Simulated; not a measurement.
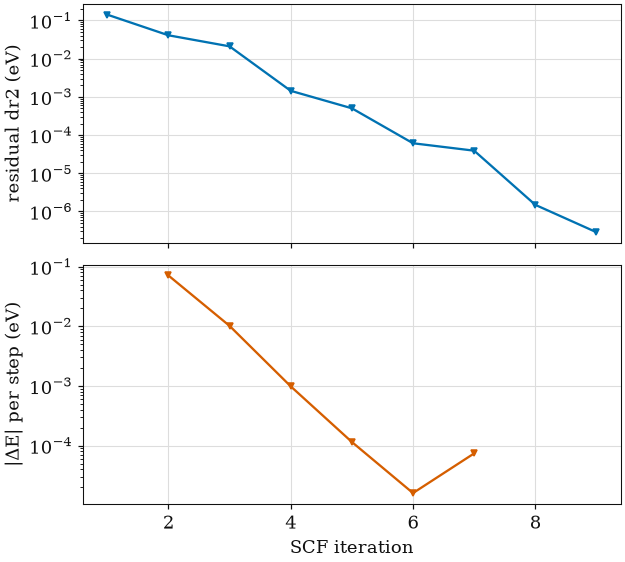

The plot shows the SCF iterations of a calculation: density residual dr2, step-to-step change of the Harris–Foulkes energy. Energy differences below 3 × 10⁻⁶ eV aren't drawn. The starting density is a sum of atomic densities corrected by a trained network.

Program: an electronic-structure code.

```
crystal:
  lattice:
    - [4.2407836871, -4.3765672985, 0.0896674273]
    - [4.1965503227, -0.1339007917, 4.3144933936]
    - [0.0668449453, -4.3993897804, 4.38154924]
  atoms:
    - { symbol: W, position: [0.5183356352, 0.0131615875, 0.0066234841] }
    - { symbol: W, position: [0.495995187, 0.0294448131, 0.4853133081] }
    - { symbol: W, position: [0.5094499728, 0.4902338709, 0.0519785334] }
    - { symbol: W, position: [0.5135207841, 0.4507632061, 0.464328457] }
    - { symbol: W, position: [-0.0270131291, -0.0204639116, 0.0500520458] }
    - { symbol: W, position: [0.01471361, 0.0173525599, 0.4832524336] }
    - { symbol: W, position: [-0.0361093727, 0.5230478968, -0.0321905866] }
    - { symbol: W, position: [0.0111073128, 0.4964599774, 0.4906423246] }
basis:
  ecutwfc: 500
kpoints:
  mp_grid: { grid: [10, 10, 10] }
hamiltonian:
  xc: r2scan
scf:
  occupations: { method: gaussian, width: 0.15 }
output:
  forces: true
  stress: true
  eigenvalues: true
```

Run as:
```bash
dft run input.yaml --threads 2 --pin off --max-ram 5120MiB --backend cpu --events-out ev --progress --plain --runs-dir out
```

How did this run end?

It was still iterating, at step 9, when the time limit ended it. The residual is still falling at the last step (down to 2.9 × 10⁻⁷).

What is the residual at the start and at the end?

It starts near 0.1 and ends near 3 × 10⁻⁷ eV.

Run time: the r2SCAN single point behind this (8 atoms in its input) was stopped at its time limit after 5 min of wall time on 2 threads of Intel Xeon Platinum 8259CL (Skylake/Cascade Lake), with a peak memory of 4.2 GiB. The host was shared, so the time is rough. The program was a development build.
